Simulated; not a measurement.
# V_F (site 2) (0) in a 36-atom cell of Ba2ZnF6 (I4/mmm)

How does the lattice of Ba2ZnF6 (I4/mmm) respond to V_F (site 2) at charge 0, and which states lie at the filling edge? The model is a cell of 36 host atoms with 1 F taken out.

Method: plane-wave PAW DFT, PBEsol; relaxation and single points of a defect supercell.

### Step 1. Starting point

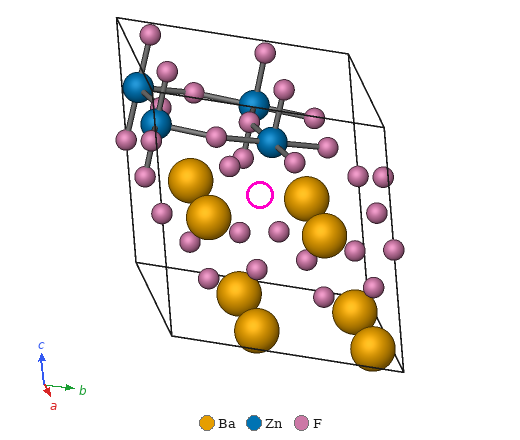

The starting structure, seen slightly off an axis (barium orange, zinc blue, fluorine pink). A ring marks the centre wherever it is empty. Some periodic images of atoms are drawn too.

The cell holds 35 atoms: 8 Ba, 4 Zn and 23 F. Its edges and angles: a = 8.216 Å, b = 8.216 Å, c = 8.441 Å, α = 104.1°, β = 104.1°, γ = 90.0°. It derives from Ba2ZnF6 (space group I4/mmm). Nearest the centre at fractional (0.691, 0.687, 0.758): Zn30 at 1.92 Å, F32 at 2.85 Å, F35 at 2.85 Å, F24 at 2.85 Å, F18 at 2.86 Å, F34 at 2.89 Å, F17 at 2.89 Å, F25 at 2.90 Å.

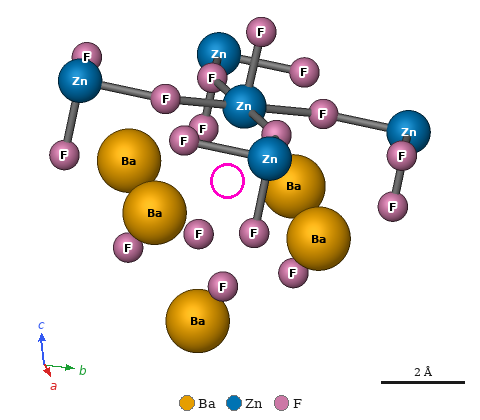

The atoms within 5 Å of the centre. A ring marks the centre wherever it is empty.

Screening for the image-charge correction: ε∞ = (2.72, 2.72, 2.66), ε0 = (22.51, 22.51, 20.31), computed on the host (DFPT, PBEsol).

The cell's shortest repeat is 8.2 Å. The defect is built on the structure that the defect-free cell relaxes to from random displacements, which lies below the symmetric one at these k-points.

The total moment is held at 1 μB.

### Step 2. Relaxing the atoms, PBEsol

Each atom starts 0.05 Å or so off its site in a random direction. Forces are taken at one point at (¼, ¼, ¼). The electron count is odd, so at least one spin is unpaired; this run locks the moment at 1 μB.

q0_M1.relax/input.yaml reads:

```yaml
crystal:
  lattice:
    - [0.0, -8.21559587, 0.0]
    - [8.21559587, 0.0, 0.0]
    - [-2.05389897, 2.05389897, 7.92570126]
  atoms:
    - { symbol: Ba, position: [0.42449292, 0.42372531, 0.69717259] }
    - { symbol: Ba, position: [0.07550339, 0.07629088, 0.30283903] }
    - { symbol: Zn, position: [0.24999362, 0.25000226, 1.09e-06] }
    - { symbol: F, position: [0.30910743, 0.31325108, 0.24190151] }
    - { symbol: F, position: [0.19086306, 0.18674865, 0.75810477] }
    - { symbol: F, position: [0.30941277, 0.00106619, 0.00302223] }
    - { symbol: F, position: [0.12640597, 0.37646796, 0.50114176] }
    - { symbol: F, position: [0.37359373, 0.12353315, 0.49887172] }
    - { symbol: F, position: [-0.00067031, 0.19093138, -0.00151678] }
    - { symbol: Ba, position: [0.4235326, 0.92453534, 0.69713505] }
    - { symbol: Ba, position: [0.07647369, 0.57545742, 0.30285954] }
    - { symbol: Zn, position: [0.25000229, 0.75000715, -1.253e-05] }
    - { symbol: F, position: [0.31193903, 0.80819072, 0.24187519] }
    - { symbol: F, position: [0.18808697, 0.69182675, 0.75809978] }
    - { symbol: F, position: [0.19058629, 0.49894162, -0.003027] }
    - { symbol: F, position: [0.12346407, 0.87353578, 0.49881178] }
    - { symbol: F, position: [0.3765601, 0.62645533, 0.50118077] }
    - { symbol: F, position: [0.00070754, 0.80911599, 0.00164194] }
    - { symbol: Ba, position: [0.92350755, 0.42450571, 0.69709893] }
    - { symbol: Ba, position: [0.5764676, 0.07547275, 0.30290059] }
    - { symbol: Zn, position: [0.74999841, 0.24999474, 4.64e-06] }
    - { symbol: F, position: [0.81190791, 0.30866623, 0.24190765] }
    - { symbol: F, position: [0.68806545, 0.19134318, 0.75810205] }
    - { symbol: F, position: [0.690696, -0.0009002, -0.00243644] }
    - { symbol: F, position: [0.62343483, 0.3735403, 0.49897182] }
    - { symbol: F, position: [0.87654252, 0.126448, 0.50101905] }
    - { symbol: F, position: [0.50066766, 0.3090436, 0.00151552] }
    - { symbol: Ba, position: [0.92451072, 0.9237064, 0.69708255] }
    - { symbol: Ba, position: [0.57548892, 0.57628232, 0.30290127] }
    - { symbol: Zn, position: [0.75000952, 0.75000277, 7.29e-06] }
    - { symbol: F, position: [0.80911736, 0.81283622, 0.24189965] }
    - { symbol: F, position: [0.80931844, 0.50089527, 0.00244543] }
    - { symbol: F, position: [0.62636242, 0.87646123, 0.5010494] }
    - { symbol: F, position: [0.873652, 0.62352976, 0.4989561] }
    - { symbol: F, position: [0.49930854, 0.69090361, -0.00164405] }
  host:
    repeats: [1, 1, 1]
    atoms:
      - { symbol: Ba, position: [0.42449292, 0.42372531, 0.69717259] }
      - { symbol: Ba, position: [0.07550339, 0.07629088, 0.30283903] }
      # ... 34 more atoms of the perfect host
basis:
  ecutwfc: 420
  xc_grid: 2
hamiltonian:
  xc: pbesol
  pseudopotentials: { kind: paw, paw: { folder: soft_1 }, xc_functional: pbe }
kpoints:
  mp_grid: { grid: [1, 1, 1], shift: [0.25, 0.25, 0.25] }
magnetization:
  spin_polarized: true
  initial_magnetization: 1
  spin_locking: { lock_magnetization: hard }
scf:
  occupations: { method: fixed }
  max_iter: 60
output:
  forces: true
  charged_corrections:
    epsilon: [2.72, 2.72, 2.66]
    static_epsilon: [22.51, 22.51, 20.31]
    defect_position: [0.690889, 0.687185, 0.758116]
relax:
  f_tol: 0.02
  max_steps: 80
  random_displacement: { amplitude: 0.05, seed: 8223 }
checkpoint:
  write: "../q0_M1.relax.run"
  compress: false
  write_wavefunctions: true
  write_every: 100000
```

On the command line:

```
> dft run input.yaml --threads 4 --pin off --max-ram 15073MiB --backend cpu --events-out ev --progress --plain --runs-dir out
```

Numbers of over 12 decimals in the logs are rounded to 6 here.

The program printed:

```text
[... repeated set-up lines and file paths are left out, and long positions are rounded to six places ...]
Engine: dft, aarch64-unknown-linux-gnu
Pseudopotentials: kind: paw
Pseudopotential: Ba, paw, valence charge 10, recommended cutoff 420 eV (normal), soft_1/Ba.paw
Pseudopotential: Zn, paw, valence charge 12, recommended cutoff 420 eV (normal), soft_1/Zn.paw
Pseudopotential: F, paw, valence charge 7, recommended cutoff 420 eV (normal), soft_1/F.paw
Functional definition: PBEsol
  exchange = pbesol_x
  correlation = pbesol_c
Crystal: 35 atoms, lattice volume = 534.953 Å³
Basis set: ecut = 420 eV, 10469 PW (Γ), exchange–correlation on 120×120×120 points (8 copies of the dense FFT grid, shifted against one another)
Bands: 180, of which v1, the nominal top of the filled ones, is band 145 counted from 1 (144 counted from 0)
Symmetry: 1 space group operations
k-points: 1
Non-local potential: Ba, projectors of the file, l = 0: 3, l = 1: 2, l = 2: 2, l = 3: 2
Non-local potential: Zn, projectors of the file, l = 0: 2, l = 1: 2, l = 2: 3, l = 3: 1
Non-local potential: F, projectors of the file, l = 0: 2, l = 1: 2, l = 2: 1
PAW form: soft (Blöchl's): semilocal exchange-correlation on the pseudo side does not see the compensation charge
PAW frozen core: Ba, regenerated for the run's functional, and the local potential with it (the file was generated under x = pbe(κ = 0.804, μ = 0.219515), c = pbe(β = 0.066725))
PAW frozen core: Zn, regenerated for the run's functional, and the local potential with it (the file was generated under x = pbe(κ = 0.804, μ = 0.219515), c = pbe(β = 0.066725))
PAW frozen core: F, regenerated for the run's functional, and the local potential with it (the file was generated under x = pbe(κ = 0.804, μ = 0.219515), c = pbe(β = 0.066725))
PAW one-centre angular grid: Ba, 194 points (default); XC on 64 Gauss nodes
PAW one-centre angular grid: Zn, 590 points (default); XC on 64 Gauss nodes
PAW one-centre angular grid: F, 110 points (default); XC on 64 Gauss nodes
Initial density: superposition of atomic densities (chi_scale 0.1, normalization cell, long waves kept (reshape's long-wave potential 0.22 eV rms))
Starting moments: Σ|m| = 1 μB on 35 of 35 sites
Initial wavefunctions: pseudopotential atomic-orbital guess
Functional: x = pbesol(κ = 0.804, μ = 0.123457), c = pbesol(β = 0.046)
SCF iter   1: F=—  HF=-78529.820612 eV  |F-HF|=—  |Δ(HF+E_count)|=         —  Δρ=9.29e-2 (↑9.28e-2 ↓9.29e-2)  dr2=1.57e2  dr2_m=7.19e-2  M=1.000 μB ∫|m|=1.056 μB  β_m=0.30  ethr=3.10e-3  ⟨swp⟩=6.0  Hψ=1356  notcnv=0  defer=64
preconditioner: auto → Resta (q_TF=auto, 2.462 Å⁻¹)  ε∞=4.9  [insulator: Δε(μ)=1.274 eV  Ē_g=13.483 eV  n_scr=132 (ndim 8)  ℏωp=26.5 eV  f_vac=0.000  ε∞_Penn≈4.9]
spin=Collinear: Resta preconditioning applied to the charge; magnetization (m = ρ↑ − ρ↓) channel mixes plain (no charge-response kernel on spin).
SCF iter   2: F=—  HF=-78494.802027 eV  |F-HF|=—  |Δ(HF+E_count)|=    3.50e1  Δρ=2.81e-2 (↑2.81e-2 ↓2.76e-2)  dr2=2.27e1  dr2_m=4.61e-2  M=1.000 μB ∫|m|=1.019 μB  β_m=0.36  ethr=3.10e-3  ⟨swp⟩=5.0  Hψ=837  notcnv=0  defer=62
SCF iter   3: F=—  HF=-78489.344058 eV  |F-HF|=—  |Δ(HF+E_count)|=    5.46e0  Δρ=1.27e-2 (↑1.23e-2 ↓1.27e-2)  dr2=6.18e0  dr2_m=1.57e-2  M=1.000 μB ∫|m|=1.047 μB  β_m=0.66  ethr=3.10e-3  ⟨swp⟩=3.0  Hψ=734  notcnv=0  defer=64
SCF iter   4: F=—  HF=-78487.150502 eV  |F-HF|=—  |Δ(HF+E_count)|=    2.19e0  Δρ=4.63e-3 (↑4.25e-3 ↓4.63e-3)  dr2=3.47e-1  dr2_m=1.89e-3  M=1.000 μB ∫|m|=1.043 μB  β_m=0.72  ethr=2.14e-3  ⟨swp⟩=3.5  Hψ=699  notcnv=0  defer=65
SCF iter   5: F=—  HF=-78487.125094 eV  |F-HF|=—  |Δ(HF+E_count)|=   2.54e-2  Δρ=3.53e-3 (↑3.53e-3 ↓3.50e-3)  dr2=1.69e-1  dr2_m=3.04e-4  M=1.000 μB ∫|m|=1.032 μB  β_m=0.66  ethr=1.20e-4  ⟨swp⟩=3.0  Hψ=571  notcnv=0  defer=67
SCF iter   6: F=—  HF=-78487.083888 eV  |F-HF|=—  |Δ(HF+E_count)|=   4.12e-2  Δρ=7.93e-4 (↑7.93e-4 ↓7.92e-4)  dr2=1.31e-2  dr2_m=4.03e-5  M=1.000 μB ∫|m|=1.028 μB  β_m=0.75  ethr=5.86e-5  ⟨swp⟩=3.0  Hψ=574  notcnv=0  defer=67
SCF iter   7: F=—  HF=-78487.085669 eV  |F-HF|=—  |Δ(HF+E_count)|=   1.78e-3  Δρ=4.63e-4 (↑4.63e-4 ↓4.53e-4)  dr2=2.76e-3  dr2_m=5.04e-6  M=1.000 μB ∫|m|=1.028 μB  β_m=0.70  ethr=4.54e-6  ⟨swp⟩=3.0  Hψ=543  notcnv=0  defer=67
SCF iter   8: F=—  HF=-78487.086352 eV  |F-HF|=—  |Δ(HF+E_count)|=   6.82e-4  Δρ=1.58e-4 (↑1.58e-4 ↓1.57e-4)  dr2=5.75e-4  dr2_m=1.10e-6  M=1.000 μB ∫|m|=1.027 μB  β_m=0.75  ethr=9.56e-7  ⟨swp⟩=2.0  Hψ=609  notcnv=0  defer=67
SCF iter   9: F=—  HF=-78487.086312 eV  |F-HF|=—  |Δ(HF+E_count)|=   3.94e-5  Δρ=5.14e-5 (↑4.39e-5 ↓5.14e-5)  dr2=5.56e-5  dr2_m=2.77e-7  M=1.000 μB ∫|m|=1.027 μB  β_m=0.84  ethr=1.99e-7  ⟨swp⟩=2.0  Hψ=523  notcnv=0  defer=67
SCF iter  10: F=—  HF=-78487.086321 eV  |F-HF|=—  |Δ(HF+E_count)|=   9.03e-6  Δρ=3.96e-5 (↑3.94e-5 ↓3.96e-5)  dr2=1.97e-5  dr2_m=4.24e-8  M=1.000 μB ∫|m|=1.027 μB  β_m=0.73  ethr=3.46e-9  ⟨swp⟩=4.0  Hψ=1125  notcnv=0
SCF iter  11: F=-78487.086316 eV  HF=-78487.086317 eV  |F-HF|=1.28e-6  |Δ(HF+E_count)|=   4.51e-6  Δρ=1.46e-5 (↑1.33e-5 ↓1.46e-5)  dr2=3.34e-6  dr2_m=2.00e-8  M=1.000 μB ∫|m|=1.027 μB  ethr=3.46e-9  ⟨swp⟩=4.0  Hψ=1109  notcnv=0
SCF 1 converged in 11 iterations: F = -78487.086316 eV  dr2 = 3.34e-6
  greatest PAW one-centre occupation: 0.995 electrons in one spin orbital (limit 2), on the Zn atom at site 11 (counted from 0), in its partial waves of l = 2
relax step   1: F+E_penalty+E_count = -78487.08631553 eV  Δ(F+E_penalty+E_count) = +0.000e0 eV  max|allowed force component| = 5.962e-1 eV/Å  Δτ_max = 0.0000 Å  (11 SCF iters, dr2 threshold 1.00e-5 eV, accepted)
[... the SCF cycles and remarks between the steps are left out from here to the last step ...]
relax step   2: F+E_penalty+E_count = -78487.00408757 eV  Δ(F+E_penalty+E_count) = +8.223e-2 eV  max|allowed force component| = 1.045e0 eV/Å  Δτ_max = 0.1983 Å  (7 SCF iters, dr2 threshold 2.22e-5 eV, rejected (line search))
relax step   3: F+E_penalty+E_count = -78487.42458720 eV  Δ(F+E_penalty+E_count) = -3.383e-1 eV  max|allowed force component| = 2.163e-1 eV/Å  Δτ_max = 0.0992 Å  (10 SCF iters, accepted)
relax step   4: F+E_penalty+E_count = -78487.48589831 eV  Δ(F+E_penalty+E_count) = -6.131e-2 eV  max|allowed force component| = 2.969e-2 eV/Å  Δτ_max = 0.0588 Å  (8 SCF iters, dr2 threshold 2.92e-6 eV, accepted)
SCF iter   1: F=—  HF=-78487.489962 eV  |F-HF|=—  |Δ(HF+E_count)|=         —  Δρ=9.92e-4 (↑9.92e-4 ↓9.72e-4)  dr2=8.81e-3  dr2_m=5.33e-5  M=1.000 μB ∫|m|=1.035 μB  β_m=0.30  ethr=4.74e-5  ⟨swp⟩=5.0  Hψ=773  notcnv=0  defer=67
[...]
SCF iter   5: F=—  HF=-78487.487483 eV  |F-HF|=—  |Δ(HF+E_count)|=   1.63e-7  Δρ=8.24e-6 (↑8.24e-6 ↓8.16e-6)  dr2=1.63e-6  dr2_m=3.43e-9  M=1.000 μB ∫|m|=1.035 μB  β_m=0.70  ethr=5.36e-9  ⟨swp⟩=2.0  Hψ=519  notcnv=0  defer=60
SCF iter   6: F=—  HF=-78487.487483 eV  |F-HF|=—  |Δ(HF+E_count)|=   5.72e-8  Δρ=5.42e-6 (↑5.42e-6 ↓5.38e-6)  dr2=4.28e-7  dr2_m=1.24e-9  M=1.000 μB ∫|m|=1.035 μB  β_m=0.65  ethr=5.63e-10  ⟨swp⟩=2.0  Hψ=479  notcnv=0  defer=60
iter 7 did not close the SCF: its close was put off for a magnetic moment that had not settled (scf_convergence_deferred on its scf_iter line)
SCF iter   7: F=-78487.487483 eV  HF=-78487.487483 eV  |F-HF|=9.63e-9  |Δ(HF+E_count)|=   3.46e-8  Δρ=2.01e-6 (↑2.01e-6 ↓2.01e-6)  dr2=4.28e-8  dr2_m=3.97e-10  M=1.000 μB ∫|m|=1.035 μB  β_m=0.74  ethr=3.46e-11  ⟨swp⟩=2.5  Hψ=1135  notcnv=0
SCF iter   8: F=-78487.487483 eV  HF=-78487.487483 eV  |F-HF|=0.00e0  |Δ(HF+E_count)|=   2.07e-8  Δρ=5.16e-7 (↑5.16e-7 ↓4.82e-7)  dr2=3.89e-9  dr2_m=1.72e-11  M=1.000 μB ∫|m|=1.035 μB  ethr=1.48e-11  ⟨swp⟩=1.5  Hψ=940  notcnv=0
SCF 5 converged in 8 iterations: F = -78487.487483 eV  dr2 = 3.89e-9
relax step   5: F+E_penalty+E_count = -78487.48748324 eV  Δ(F+E_penalty+E_count) = -1.585e-3 eV  max|allowed force component| = 7.344e-3 eV/Å  Δτ_max = 0.0263 Å  (8 SCF iters, accepted)
NSCF: frozen V_eff on 1 k-points
the band table was solved once a step of the walk had ended and its energy, with any forces and stress, was formed, with the checks that follow a solve (1751 applications of the Hamiltonian). They found nothing against the state; [...]
SCF converged after 8 iterations
Stability checked in part: among states of this total moment the steps that led to this state did not find it unstable. No probe was made; neither looks for a lower state of another moment (fixed_total_moment; see scf.lower_state_search)
Magnetization: 1.0000 μB (145.0000 up, 144.0000 down)
Absolute magnetization: 1.0455 μB (∫|ρ↑−ρ↓|, with the PAW one-centre terms)
Spin contamination: 0.0018 ħ² per cell (⟨S²⟩ above its minimum at these occupations)
Per-site moments (μB) at R_I (Å): [(0.00695197, 1.053863), (0.000506091, 1.060958), (0.000284994, 0.792068), [... 32 left out ...]
Free energy (F): -78487.487483 eV
Harris-Foulkes:  -78487.487483 eV  (|F-HF|=0.00e0)
Internal energy: -78487.487483 eV  (E = F + TS)
E sigma→0 (E₀):  -78487.487483 eV
Fermi energy:    8.516768 (↑ 8.516768, ↓ 5.314214) eV
--- Per-component energies (eV) ---
  E_band       = -600.629295
  E_kinetic    = 6407.035764
  E_local      = -24569.234557  (includes V_loc(G=0)·N_el)
  E_nonlocal   = 6081.895603
  E_hartree    = 9341.752785
  E_xc         = -3635.758069
  E_vxc        = -3492.597970  (∫ρ·V_xc dr)
  E_paw        = -52889.706838  (= ΣΔE_a)
  E_vpaw       = -3711.243913  (= ΣTr[D̂ρ^β])
  E_aug_tail   = 0.014931  (compensation charges beyond the density's cutoff)
  E_ewald      = -19228.864207
  E_core_change = 5.377105  (= ΣΔE_core)
  E_smearing   = -0.000000  (= −TS)
  E_closure    = 0.000000  (closes the sum)
  Σ components = -78487.487483   (vs F -78487.487483, Δ=0.00e0)
--- Forces (eV/Å), atoms counted from 1 ---
  atom   1  Ba    -0.00117104     0.00186736    -0.00132275
  atom   2  Ba     0.00076380    -0.00455352     0.00164049
  atom   3  Zn    -0.00513144     0.00159304    -0.00034539
  atom   4  F      0.00097363    -0.00266116     0.00319703
  atom   5  F     -0.00087302     0.00103406     0.00004957
  atom   6  F      0.00063460     0.00392659     0.00312763
  atom   7  F      0.00008135     0.00228519    -0.00084724
  atom   8  F      0.00212976    -0.00128490    -0.00257149
  atom   9  F      0.00415485     0.00235133     0.00247955
  atom  10  Ba    -0.00166553    -0.00024584     0.00302276
  atom  11  Ba     0.00157927    -0.00098168     0.00205130
  atom  12  Zn     0.00494988     0.00020831    -0.00165697
  atom  13  F     -0.00030561    -0.00212763     0.00113343
  atom  14  F      0.00031022    -0.00015394     0.00116929
  atom  15  F     -0.00024704     0.00430963     0.00517764
  atom  16  F      0.00163033     0.00274368    -0.00031720
  atom  17  F     -0.00217741     0.00060666    -0.00008999
  atom  18  F     -0.00482311     0.00327522    -0.00328410
  atom  19  Ba    -0.00174658    -0.00006811    -0.00574192
  atom  20  Ba     0.00211495    -0.00325270    -0.00251983
  atom  21  Zn    -0.00734429    -0.00379709    -0.00136323
  atom  22  F      0.00038876     0.00036622     0.00087880
  atom  23  F      0.00104322     0.00077237     0.00506451
  atom  24  F     -0.00144165    -0.00553556    -0.00046017
  atom  25  F     -0.00080455     0.00047036     0.00585349
  atom  26  F     -0.00060019     0.00113192     0.00172668
  atom  27  F      0.00473995     0.00345782    -0.00695389
  atom  28  Ba     0.00072104    -0.00087555     0.00176788
  atom  29  Ba    -0.00050997    -0.00084620    -0.00304862
  atom  30  Zn    -0.00085908     0.00147659    -0.00197367
  atom  31  F      0.00029872    -0.00059642    -0.00391495
  atom  32  F      0.00581289    -0.00542090    -0.00156841
  atom  33  F      0.00174587    -0.00186323    -0.00056224
  atom  34  F     -0.00064650     0.00186991     0.00656565
  atom  35  F     -0.00373095     0.00052789    -0.00636962
  max |Σ_I F_I| component: 9.68e-6 eV/Å
--- Band table (eV) ---
  k-point 0 ↑: bands = ["-18.6214", "-18.5078", "-18.4733", "-18.4336", [... 172 left out ...] "14.8961", "14.9925", "15.0428", "15.0984"]
  k-point 0 ↓: bands = ["-18.6169", "-18.5039", "-18.4682", "-18.4288", [... 172 left out ...] "14.9132", "15.0152", "15.0557", "15.1194"]
--- Relaxed structure (5 steps of the walk, 4 accepted, 0 SCFs on fresh bases) ---
  F+E_penalty+E_count = -78487.48748324 eV   max|allowed force component| = 7.344e-3 eV/Å
  atoms:
    - { symbol: Ba, position: [0.418321, 0.419562, 0.696238] }
    - { symbol: Ba, position: [0.071880, 0.072677, 0.295945] }
    - { symbol: Zn, position: [0.251393, 0.251651, 0.003128] }
    - { symbol: F, position: [0.313488, 0.315833, 0.245364] }
    - { symbol: F, position: [0.189027, 0.187915, 0.758605] }
    - { symbol: F, position: [0.310477, 0.003043, 0.003347] }
    - { symbol: F, position: [0.124095, 0.374253, 0.496999] }
    - { symbol: F, position: [0.370561, 0.121882, 0.496453] }
    - { symbol: F, position: [0.001717, 0.190590, 0.000818] }
    - { symbol: Ba, position: [0.420481, 0.930150, 0.699735] }
    - { symbol: Ba, position: [0.074146, 0.576836, 0.304010] }
    - { symbol: Zn, position: [0.250942, 0.748981, 5.139017109388702e-5] }
    - { symbol: F, position: [0.316858, 0.806911, 0.243907] }
    - { symbol: F, position: [0.186587, 0.691100, 0.756347] }
    - { symbol: F, position: [0.188672, 0.497632, -0.001709] }
    - { symbol: F, position: [0.122117, 0.873902, 0.496498] }
    - { symbol: F, position: [0.382723, 0.629796, 0.510007] }
    - { symbol: F, position: [0.009385, 0.814250, 0.003377] }
    - { symbol: Ba, position: [0.928374, 0.419095, 0.698852] }
    - { symbol: Ba, position: [0.577275, 0.074390, 0.305777] }
    - { symbol: Zn, position: [0.748795, 0.251003, 0.000160] }
    - { symbol: F, position: [0.808985, 0.315671, 0.244180] }
    - { symbol: F, position: [0.688719, 0.187139, 0.756334] }
    - { symbol: F, position: [0.687103, 0.008736, 0.003813] }
    - { symbol: F, position: [0.625984, 0.379408, 0.508399] }
    - { symbol: F, position: [0.876694, 0.123527, 0.497288] }
    - { symbol: F, position: [0.497793, 0.310385, -0.001845] }
    - { symbol: Ba, position: [0.930910, 0.928618, 0.700802] }
    - { symbol: Ba, position: [0.576528, 0.577226, 0.302444] }
    - { symbol: Zn, position: [0.743520, 0.743576, -0.023305] }
    - { symbol: F, position: [0.802793, 0.802817, 0.227060] }
    - { symbol: F, position: [0.814293, 0.492255, -0.002473] }
    - { symbol: F, position: [0.630233, 0.874291, 0.510255] }
    - { symbol: F, position: [0.871788, 0.626945, 0.509324] }
    - { symbol: F, position: [0.491468, 0.683890, -0.006166] }
```

It took 49 s on 4 threads of Arm Neoverse V2, shared host; peak memory 1.4 GiB; 3.2 min of CPU time.

[end of part 1 of 2]

[Logs are printed without paths, hosts, clocks, repeated set-up lines and the standing remarks that a program may print on its own settings, such as how far it seeks lower states.]

[Hosts, paths, dates, database ids (printed as entryN), source tags and the programs' standing remarks are cut or masked in the printed files.]

[A defect's name tells the site on which it was built; relaxed atoms can leave that site.]

[For some hosts the program warned that the k-mesh of the response run may be too coarse for force constants and the static dielectric constant; such warnings are not shown here.]
